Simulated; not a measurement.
**Density-of-states calculation of ThGe₂**

The run: density-of-states calculation of ThGe₂ (Cmmm, 6 atoms in the cell). Method and program: DFT PBE+U by linear response, scalar-relativistic, plane waves, PAW, no spin polarisation.

The structure derives from a Materials Project entry. It belongs to a series of runs on one base structure; here: U by linear-response. Figures and captions count atoms from 1; the log counts them from 0 in places.

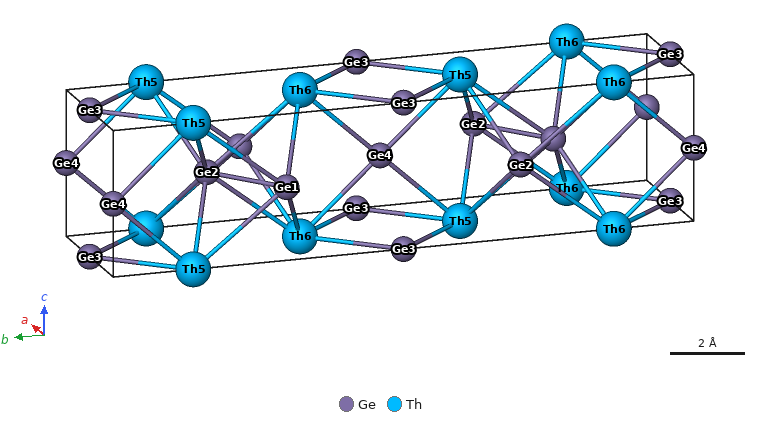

Fig. 1: The input geometry (ball-and-stick view of the cell 2 times as large as that of the calculation, set on its symmetry axes, seen at an oblique angle; atoms are numbered from 1 in the order of the input).

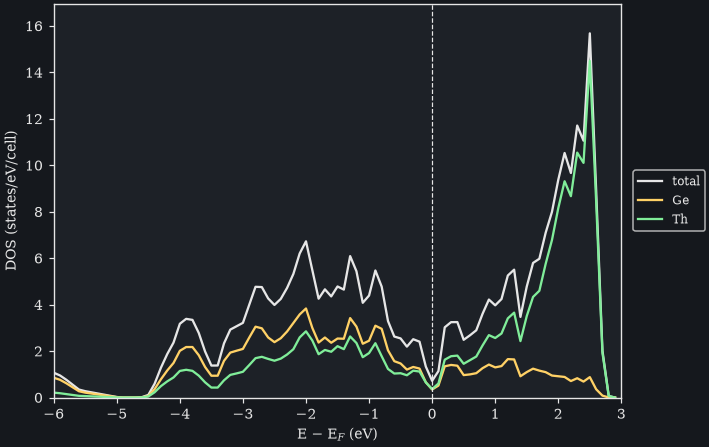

Fig. 2: Density of states (projected on Löwdin-orthogonalised atomic shells), with energies from the Fermi level. There are states at the Fermi level: a metal at this level of theory.

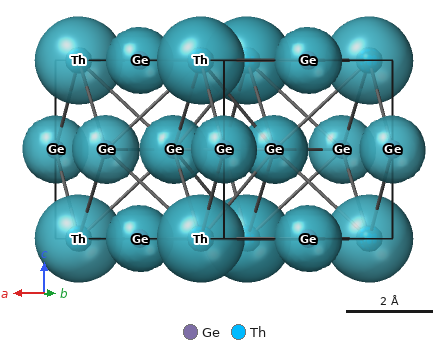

Fig. 3: Isosurface of the valence charge density (pseudo) at 0.8 e/Å³ (cyan), seen along [110]. Sticks mark near contacts. The outline is the cell set on symmetry axes. At this value the density breaks into separate islands; it holds about 65 % of the electrons treated as valence (semicore included). It is pinched off along the Ge–Ge (2.60 Å), Th–Ge (3.07 Å) and Th–Ge (3.40 Å) contacts. On the grid the lowest density along these lines, outside the cores, is 0.36 e/Å³ (Ge–Ge, 2.60 Å), 0.25 e/Å³ (Th–Ge, 3.07 Å) and 0.15 e/Å³ (Th–Ge, 3.40 Å). Core electrons are frozen (PAW), so the fields are smoothed inside the atomic spheres.

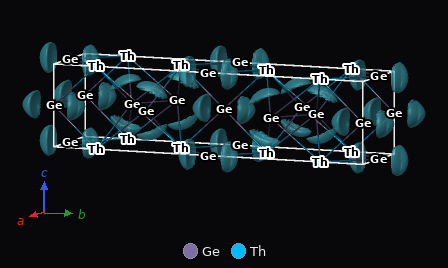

Fig. 4: Isosurface of the ELF at 0.6 (cyan), seen slightly off an axis. Core shells and regions of very low density are left out. Sticks mark near contacts. The outline is the cell set on symmetry axes. Profiles from the grid: Ge–Ge (2.60 Å): the ELF is about 0.55 at the midpoint; no shared electron pair. Th–Ge (3.07 Å): the ELF peaks at about 0.60 in the valence shell of Ge, 1.2 Å from its nucleus, and drops to about 0.25 between the two atoms (no shared electron pair).

The input and output of the run follow.

Input file:
```yaml
crystal:
  lattice:
    - [2.031923567, -8.3529529168, 0.0]
    - [2.031923567, 8.3529529168, 0.0]
    - [0.0, 0.0, 4.1743333587]
  atoms:
    - { symbol: Ge, position: [0.2984726643, 0.7015273357, 0.5] }
    - { symbol: Ge, position: [0.7015273357, 0.2984726643, 0.5] }
    - { symbol: Ge, position: [0.5, 0.5, 0.0] }
    - { symbol: Ge, position: [0.0, 0.0, 0.5] }
    - { symbol: Th, position: [0.1378329445, 0.8621670555, 0.0] }
    - { symbol: Th, position: [0.8621670555, 0.1378329445, 0.0] }
basis:
  ecutwfc: 420
  ecutrho_ratio: 4
kpoints:
  mp_grid: { grid: [6, 6, 6] }
hamiltonian:
  xc: pbe
  hubbard:
    sites: [{ species: Th, l: f, u_eff: linear-response }]
    lr: { qmesh: [1, 1, 1] }
scf:
  occupations: { method: gaussian, width: 0.05 }
output:
  forces: true
  stress: true
  eigenvalues: true
  populations: true
  hubbard: { sites: [{ species: Th, l: f }] }
  dos: { projected: true, de: 0.02 }
  write_density: true
  write_potential: true
  elf: true
  volumetric_format: npy
```

Launch command:
```bash
dft run input.yaml --threads 8 --pin off --max-ram 12288MiB --backend cpu --events-out ev --progress --plain --runs-dir out
```

Output:
```
Warning: output.stress: scf.convergence.dr2_threshold = 1e-7 eV (the SCF's general default) is looser than the 6e-10 eV advised for a printed stress (1e-10 eV for each atom of the cell: 6). What an SCF threshold leaves in a stress goes as its square root, and in the free energy as the threshold itself, and one threshold admits the most on a small cell: of the crystals measured, under no hybrid functional and no lock of the moments, on runs that ended without the residual-converged pass, on stresses that held no estimate of that error, the worst erred by over 100 MPa in a component at 1e-7 eV an atom and by under 5 at 1e-10. Set scf.convergence.dr2_threshold to 6e-10 eV or tighter. The threshold is an SCF's pass mark: one that does not reach it within its budget of iterations ends unconverged, or closes short of it on a stop that the run arms, and scf.convergence.dr2_threshold's page says what that costs each kind of run
basis.fft_grid_basis auto: the FFT boxes are laid along the combinations [[1, 1, 0], [0, 1, 0], [0, 0, 1]] of the cell's own vectors, 4.064, 8.597 and 4.174 Å long. The dense box has 30×60×30 points. Along the cell's own vectors, as sized, it would have 60×60×30, 2.00 times as many. Of the 8 symmetry operations that the crystal satisfies within crystal.symmetry.tolerance (time reversal apart; of a slab, those that keep its plane) the dense box along the cell's own vectors carries 8, and the one as laid loses 4 of those. basis.fft_grid_basis: typed keeps the cell's own vectors: state it where this run's energies or levels are differenced outside the engine with another run's, or held beside a run that keeps those vectors. Those combinations have planes normal to reciprocal vector 3, as the cell's own vectors have. Each planar average written beside output.write_density, output.write_potential has a row for each plane of the box: 30. The volumetric files lie along those combinations, not along the cell's own vectors: a cube or XSF file states them, and fields.json those of NumPy files.
Ge: projections on atomic orbitals take those of the free atom [Ar] 3d10 4s2 4p2, of charge +0.00 (hamiltonian.pseudopotentials.projection_atoms); the dataset's partial waves leave at most 1.2e-6 of an orbital's norm unspanned inside its sphere
Th: projections on atomic orbitals take those of the free atom [Xe 4f14 5d10] 5f0 6s2 6p6 6d2 7s2, of charge +0.00 (hamiltonian.pseudopotentials.projection_atoms); the dataset's partial waves leave at most 9.8e-5 of an orbital's norm unspanned inside its sphere
Engine: dft, aarch64-unknown-linux-gnu
Pseudopotentials: kind: paw
Pseudopotential: Ge, paw, valence charge 14, recommended cutoff 420 eV (normal), Ge.paw
Pseudopotential: Th, paw, valence charge 12, recommended cutoff 420 eV (normal), Th.paw
Functional definition: PBE
  parameter kappa = 0.804
  parameter beta = 0.06672455060314922
  exchange = pbe_x(kappa = kappa, mu = beta*pi^2/3)
  correlation = pbe_c(beta = beta)
davidson cushion auto → on  (block headroom 8 < Hubbard manifold empty extent 14; pin scf.eigensolver.cushion to override)
LR-U cycle 1: input U_eff = [0.000, 0.000] eV
Crystal: 6 atoms, lattice volume = 141.698 Å³
Basis set: ecut = 420 eV, 2769 PW (Γ), FFT grids on a1+a2, a2, a3, exchange–correlation on 60×120×60 points (8 copies of the dense FFT grid, shifted against one another)
Bands: 48, of which v1, the nominal top of the filled ones, is band 40 counted from 1 (39 counted from 0)
Symmetry: 8 space group operations
Space group: Cmmm (ITA 65), of the structure as read, at distance tolerance 5.2e-5 Å
k-points: 52 of 216
Non-local potential: Ge, projectors of the file, l = 0: 2, l = 1: 2, l = 2: 3, l = 3: 1
Non-local potential: Th, projectors of the file, l = 0: 3, l = 1: 2, l = 2: 2, l = 3: 3
PAW form: soft (Blöchl's): semilocal exchange-correlation on the pseudo side does not see the compensation charge
PAW one-centre angular grid: Ge, 590 points (default); XC on 64 Gauss nodes
PAW one-centre angular grid: Th, 590 points (default); XC on 64 Gauss nodes
Initial density: superposition of atomic densities (chi_scale 0.1, normalization cell, long waves of neutral atoms under a Hubbard term (reshape's long-wave potential 0.08 eV rms, cloud 3.26 Å wide))
Initial wavefunctions: pseudopotential atomic-orbital guess
Functional: x = pbe(κ = 0.804, μ = 0.2195149727645171), c = pbe(β = 0.06672455060314922)
iter 1 solved again at ethr=4.86e-3 eV; its pass at ethr=1.00e-1 eV (dr2=3.89e0 eV) is discarded
SCF iter   1: F=—  HF=-43651.999066 eV  |F-HF|=—  |Δ(HF+E_count)|=         —  Δρ=3.60e-2  dr2=3.97e0  ethr=4.86e-3  ⟨swp⟩=3.4  Hψ=13330  notcnv=0
preconditioner: auto → Kerker (q_TF=auto, 2.480 Å⁻¹)  [metal: Δε(μ)=0.006 eV  Ē_g=16.871 eV  σ=0.050 eV  W_gap=0.06  n_scr=44 (ndim 8)  ℏωp=27.2 eV  f_vac=0.000  D(μ)=4.23/eV (n_scr^D=32)]
SCF iter   2: F=—  HF=-43651.274361 eV  |F-HF|=—  |Δ(HF+E_count)|=   7.25e-1  Δρ=2.08e-2  dr2=1.22e0  ethr=4.86e-3  ⟨swp⟩=3.1  Hψ=5613  notcnv=0  defer=2
iter 3 solved again at ethr=1.17e-4 eV; its pass at ethr=1.53e-3 eV (dr2=9.39e-2 eV) is discarded
SCF iter   3: F=—  HF=-43651.082805 eV  |F-HF|=—  |Δ(HF+E_count)|=   1.92e-1  Δρ=6.63e-3  dr2=8.69e-2  ethr=1.17e-4  ⟨swp⟩=3.8  Hψ=13458  notcnv=0  defer=2
SCF iter   4: F=—  HF=-43651.052483 eV  |F-HF|=—  |Δ(HF+E_count)|=   3.03e-2  Δρ=2.61e-3  dr2=1.94e-2  ethr=1.09e-4  ⟨swp⟩=3.1  Hψ=7231  notcnv=0  defer=1
SCF iter   5: F=—  HF=-43651.050569 eV  |F-HF|=—  |Δ(HF+E_count)|=   1.91e-3  Δρ=8.50e-4  dr2=2.60e-3  ethr=2.42e-5  ⟨swp⟩=4.5  Hψ=6655  notcnv=0
SCF iter   6: F=—  HF=-43651.050415 eV  |F-HF|=—  |Δ(HF+E_count)|=   1.54e-4  Δρ=3.79e-4  dr2=4.66e-4  ethr=3.25e-6  ⟨swp⟩=3.5  Hψ=6639  notcnv=0
SCF iter   7: F=—  HF=-43651.050381 eV  |F-HF|=—  |Δ(HF+E_count)|=   3.39e-5  Δρ=1.47e-4  dr2=4.13e-5  ethr=5.83e-7  ⟨swp⟩=3.9  Hψ=6497  notcnv=0
SCF iter   8: F=—  HF=-43651.050363 eV  |F-HF|=—  |Δ(HF+E_count)|=   1.79e-5  Δρ=7.07e-5  dr2=1.26e-5  ethr=5.16e-8  ⟨swp⟩=4.1  Hψ=7243  notcnv=0
SCF iter   9: F=—  HF=-43651.050361 eV  |F-HF|=—  |Δ(HF+E_count)|=   2.57e-6  Δρ=1.97e-5  dr2=1.06e-6  ethr=1.57e-8  ⟨swp⟩=3.6  Hψ=6088  notcnv=0
SCF iter  10: F=—  HF=-43651.050361 eV  |F-HF|=—  |Δ(HF+E_count)|=   8.73e-8  Δρ=6.68e-6  dr2=7.53e-8  ethr=1.33e-9  ⟨swp⟩=4.3  Hψ=7307  notcnv=0
SCF iter  11: F=—  HF=-43651.050361 eV  |F-HF|=—  |Δ(HF+E_count)|=   4.58e-8  Δρ=2.92e-6  dr2=1.79e-8  ethr=9.41e-11  ⟨swp⟩=4.1  Hψ=6865  notcnv=0
SCF iter  12: F=—  HF=-43651.050361 eV  |F-HF|=—  |Δ(HF+E_count)|=  4.73e-10  Δρ=1.10e-6  dr2=3.39e-9  ethr=2.24e-11  ⟨swp⟩=3.3  Hψ=5913  notcnv=0
SCF iter  13: F=—  HF=-43651.050361 eV  |F-HF|=—  |Δ(HF+E_count)|=  5.24e-10  Δρ=2.88e-7  dr2=1.64e-10  ethr=4.24e-12  ⟨swp⟩=4.0  Hψ=5911  notcnv=0
SCF iter  14: F=—  HF=-43651.050361 eV  |F-HF|=—  |Δ(HF+E_count)|=  4.37e-11  Δρ=8.99e-8  dr2=1.69e-11  ethr=1.00e-12  ⟨swp⟩=3.0  Hψ=5400  notcnv=0
SCF iter  15: F=-43651.050361 eV  HF=-43651.050361 eV  |F-HF|=7.28e-12  |Δ(HF+E_count)|=  7.28e-12  Δρ=3.56e-8  dr2=2.90e-12  ethr=1.00e-12  ⟨swp⟩=2.0  Hψ=5108  notcnv=0
SCF 1 converged in 15 iterations: F = -43651.050361 eV  dr2 = 2.90e-12
  greatest PAW one-centre occupation: 0.998 electrons in one spin orbital (limit 2), on the Ge atom at site 3 (counted from 0), in its partial waves of l = 2
LR-U reference ψ shed before the perturbed-orbit SCFs — 0.10 GiB of wavefunction and exchange-operator storage released
NSCF: frozen V_eff on 52 k-points
NSCF: frozen V_eff on 52 k-points
DFPT response loops at q = (0, 0, 0) (fractional): preconditioner auto → Kerker (q_TF=auto, 2.480 Å⁻¹) (partly filled bands, converged f_vac=0.000); β = 1.00, the filter's whole step (`scf.mixing.beta` (0.50) is not read by the response loops under this deck's `scf.mixing.preconditioner`; to damp them name `kerker` or `kerker_dos`, under which they read `scf.mixing.beta`, and type it under 1.00, their step now; both keys bind the ground state too); Broyden in place of MSR1
LR-U cycle 1: largest |computed − input| of the U and V asked for = 1.8466 eV
LR-U result after 1 cycle(s), on the 1×1×1 q mesh at shift [0, 0, 0]:
  orbit [4, 5]: n₀ = 0.5374, χ₀ = -0.2716 eV⁻¹, χ = -0.1803 eV⁻¹, U = 1.847 eV (written back: yes)
  q = [0.0000, 0.0000, 0.0000], weight 1.0000: sites [4] shifted on 52 pairs of k-points with 48 bands, 6 passes, the loops' stops and last bands leave some 7.6e-5 eV⁻¹ in χ
SCF iter   1: F=—  HF=-43651.076316 eV  |F-HF|=—  |Δ(HF+E_count)|=         —  Δρ=3.57e-2  dr2=3.27e0  ethr=3.10e-3  ⟨swp⟩=5.6  Hψ=9591  notcnv=0  defer=1
preconditioner: auto → Kerker (q_TF=auto, 2.480 Å⁻¹)  [metal: Δε(μ)=0.026 eV  Ē_g=17.424 eV  σ=0.050 eV  W_gap=0.28  n_scr=44 (ndim 8)  ℏωp=27.2 eV  f_vac=0.000  D(μ)=4.39/eV (n_scr^D=32)]
SCF iter   2: F=—  HF=-43650.470058 eV  |F-HF|=—  |Δ(HF+E_count)|=   6.06e-1  Δρ=2.01e-2  dr2=9.72e-1  ethr=3.10e-3  ⟨swp⟩=3.2  Hψ=5011  notcnv=0  defer=118
SCF iter   3: F=—  HF=-43650.268657 eV  |F-HF|=—  |Δ(HF+E_count)|=   2.01e-1  Δρ=8.03e-3  dr2=1.43e-1  ethr=1.22e-3  ⟨swp⟩=3.7  Hψ=4592  notcnv=0  defer=144
SCF iter   4: F=—  HF=-43650.216822 eV  |F-HF|=—  |Δ(HF+E_count)|=   5.18e-2  Δρ=2.00e-3  dr2=1.18e-2  ethr=1.79e-4  ⟨swp⟩=3.1  Hψ=4924  notcnv=0  defer=145
SCF iter   5: F=—  HF=-43650.216090 eV  |F-HF|=—  |Δ(HF+E_count)|=   7.32e-4  Δρ=7.30e-4  dr2=1.44e-3  ethr=1.48e-5  ⟨swp⟩=2.7  Hψ=3645  notcnv=0  defer=141
SCF iter   6: F=—  HF=-43650.216055 eV  |F-HF|=—  |Δ(HF+E_count)|=   3.54e-5  Δρ=3.58e-4  dr2=3.54e-4  ethr=1.80e-6  ⟨swp⟩=2.0  Hψ=4326  notcnv=0  defer=141
SCF iter   7: F=—  HF=-43650.215904 eV  |F-HF|=—  |Δ(HF+E_count)|=   1.51e-4  Δρ=1.41e-4  dr2=6.36e-5  ethr=4.42e-7  ⟨swp⟩=2.0  Hψ=4316  notcnv=0  defer=141
SCF iter   8: F=—  HF=-43650.215902 eV  |F-HF|=—  |Δ(HF+E_count)|=   1.98e-6  Δρ=3.97e-5  dr2=4.44e-6  ethr=7.95e-8  ⟨swp⟩=2.0  Hψ=3857  notcnv=0  defer=141
SCF iter   9: F=—  HF=-43650.215902 eV  |F-HF|=—  |Δ(HF+E_count)|=   1.17e-7  Δρ=8.24e-6  dr2=2.79e-7  ethr=5.55e-9  ⟨swp⟩=2.1  Hψ=2965  notcnv=0  defer=141
SCF iter  10: F=-43650.215902 eV  HF=-43650.215902 eV  |F-HF|=4.31e-9  |Δ(HF+E_count)|=   2.67e-8  Δρ=2.40e-6  dr2=1.57e-8  ethr=1.25e-10  ⟨swp⟩=18.8  Hψ=19743  notcnv=0
SCF 2 converged in 10 iterations: F = -43650.215902 eV  dr2 = 1.57e-8
SCF converged after 10 iterations
Free energy (F): -43650.215902 eV
Harris-Foulkes:  -43650.215902 eV  (|F-HF|=4.31e-9)
Internal energy: -43650.213195 eV  (E = F + TS)
E sigma→0 (E₀):  -43650.214549 eV
Entropy (-TS):   -0.002707 eV (-0.451 meV/atom)
Fermi energy:    12.833490 eV
--- Per-component energies (eV) ---
  E_band       = -411.843773
  E_kinetic    = 893.901186
  E_local      = -9985.790095  (includes V_loc(G=0)·N_el)
  E_nonlocal   = 1980.499503
  E_hartree    = 4324.221314
  E_xc         = -1082.503674
  E_vxc        = -616.653155  (∫ρ·V_xc dr)
  E_hubbard    = 0.724994  (on-site DFT+U / exact-exchange correction)
  E_vhub       = 0.701284  (the Hubbard potential's part of the band-sum identity)
  E_paw        = -32168.988245  (= ΣΔE_a)
  E_vpaw       = -1332.944974  (= ΣTr[D̂ρ^β])
  E_aug_tail   = 0.001231  (compensation charges beyond the density's cutoff)
  E_ewald      = -7612.279409
  E_smearing   = -0.002707  (= −TS)
  E_closure    = -0.000000  (closes the sum)
  Σ components = -43650.215902   (vs F -43650.215902, Δ=0.00e0)
--- Forces (eV/Å), atoms counted from 1 ---
  atom   1  Ge     0.00000000    -0.04375092    -0.00000000
  atom   2  Ge    -0.00000000     0.04375092     0.00000000
  atom   3  Ge     0.00000000     0.00000000     0.00000000
  atom   4  Ge     0.00000000     0.00000000     0.00000000
  atom   5  Th    -0.00000000    -0.07962108     0.00000000
  atom   6  Th     0.00000000     0.07962108    -0.00000000
  max |Σ_I F_I| component: 1.74e-29 eV/Å
--- Stress (GPa, compression-positive) ---
        0.836593      -0.000000      -0.000000
       -0.000000       1.056087       0.000000
       -0.000000       0.000000       0.425242
  P = ⅓ Tr σ = 0.7726 GPa (7.726 kbar)
--- Band table (eV; the first three rows and the last of 52) ---
  k-point 0: bands = ["-27.0974", "-27.0871", "-11.5978", "-11.5344", "-11.4694", "-11.4630", "-11.4473", "-11.4225", "-11.4139", "-11.4029", "-11.3881", "-11.3653", "-11.3277", "-11.2977", "-11.1979", "-11.1949", "-11.1768", "-11.1638", "-11.1318", "-11.1074", "-11.0978", "-11.0572", "-5.3976", "-4.9576", "-4.9013", "-4.8290", "-4.7688", "-4.7388", "1.7455", "3.4385", "5.6181", "7.8937", "10.1068", "10.3048", "10.3641", "10.5945", "10.7960", "11.2398", "11.4478", "12.4788", "13.6703", "13.9178", "14.2516", "14.9638", "15.0452", "15.0769", "15.0916", "15.1473"]
  k-point 1: bands = ["-27.0944", "-27.0843", "-11.5976", "-11.5348", "-11.4709", "-11.4623", "-11.4477", "-11.4222", "-11.4133", "-11.4041", "-11.3877", "-11.3643", "-11.3179", "-11.2931", "-11.1971", "-11.1937", "-11.1799", "-11.1609", "-11.1428", "-11.1085", "-11.0992", "-11.0597", "-5.3671", "-5.0374", "-4.9458", "-4.9387", "-4.7538", "-4.7264", "2.0475", "3.4238", "5.9487", "7.1097", "9.8999", "10.4692", "10.6046", "10.6783", "10.9970", "11.1261", "11.5038", "12.9316", "13.2015", "13.4244", "13.6164", "14.4463", "14.5337", "15.2191", "15.3581", "15.4109"]
  k-point 2: bands = ["-27.0886", "-27.0788", "-11.5973", "-11.5355", "-11.4740", "-11.4609", "-11.4485", "-11.4216", "-11.4121", "-11.4062", "-11.3870", "-11.3623", "-11.2933", "-11.2830", "-11.1953", "-11.1913", "-11.1870", "-11.1696", "-11.1547", "-11.1107", "-11.1021", "-11.0650", "-5.3182", "-5.2739", "-5.1551", "-4.9125", "-4.7234", "-4.7015", "2.6472", "3.5668", "5.7718", "6.7241", "9.3720", "10.2001", "10.2268", "10.9500", "11.1345", "11.5420", "12.4764", "12.5202", "12.7573", "13.2079", "13.8590", "14.2421", "14.5138", "14.6511", "15.3611", "15.3874"]
  k-point 51: bands = ["-27.0840", "-27.0778", "-11.5971", "-11.5359", "-11.4755", "-11.4602", "-11.4489", "-11.4212", "-11.4115", "-11.4073", "-11.3868", "-11.3613", "-11.2773", "-11.2756", "-11.1944", "-11.1911", "-11.1899", "-11.1884", "-11.1513", "-11.1119", "-11.1036", "-11.0679", "-5.3823", "-5.2864", "-5.1250", "-5.0504", "-4.7287", "-4.6679", "2.8699", "4.4533", "4.5871", "7.2627", "8.2333", "10.0220", "10.2731", "10.4564", "11.9390", "12.1343", "12.7408", "12.9727", "13.0082", "13.3360", "13.4402", "14.1125", "14.3437", "14.8902", "15.0370", "15.3251"]
Occupation matrices written to [file]
--- Löwdin populations: 6 sites ---
  site symbol       q [e]
     0     Ge     14.1182
     1     Ge     14.1182
     2     Ge     14.0686
     3     Ge     14.0519
     4     Th     11.7659
     5     Th     11.7659
  spilling = 0.001393 (of n_electrons = 80.000000)
--- Occupation matrices: 2 shells (run DFT+U table (all-electron-ortho-atomic); ε = 7.76e-4) ---
  Th4 f_5F: site group C2v (mm2)
  Th4 f_5F -      Tr n = 0.2027  λ = 0.014 0.021 0.028 0.028 0.033 0.036 0.043  [x(x2-3y2) 0.62 B1(1.00) | z3 1.00 B2(1.00) | 2× yz2 0.32 A1(0.50) | xyz 1.00 A2(1.00) | z(x2-y2) 1.00 B2(1.00) | y(3x2-y2) 0.64 A1(1.00)]
  Th5 f_5F: site group C2v (mm2)
  Th5 f_5F -      Tr n = 0.2027  λ = 0.014 0.021 0.028 0.028 0.033 0.036 0.043  [x(x2-3y2) 0.62 B1(1.00) | z3 1.00 B2(1.00) | 2× yz2 0.32 A1(0.50) | xyz 1.00 A2(1.00) | z(x2-y2) 1.00 B2(1.00) | y(3x2-y2) 0.64 A1(1.00)]
  Tr n, λ and their labels are of the run-group-symmetrised matrices; stabiliser: 16 of 16 elements of G0×{1,Θ} (closed), max defect 1.8e-16 at τ = 1.6e-4
```

Results in brief:

- outcome: converged
- space group (tolerance 0.01 Å): Cmmm (65)
- electrons treated: 80
- free energy: −43650.2159 eV
- Fermi energy: 12.833 eV
- gap on the k-point mesh: none (metallic)
- pressure: 0.77 GPa
- largest force (length of the vector): 0.080 eV/Å
- hardware: 8 threads of Arm Neoverse V1, 24 GiB of memory available, shared host
- wall time: 34 s (CPU time 4.3 min)
- peak memory: 1.5 GiB

Remarks:

Warnings of the run: the SCF threshold is looser than advised for the printed stress. Spin–orbit coupling is left out, which matters for Th.
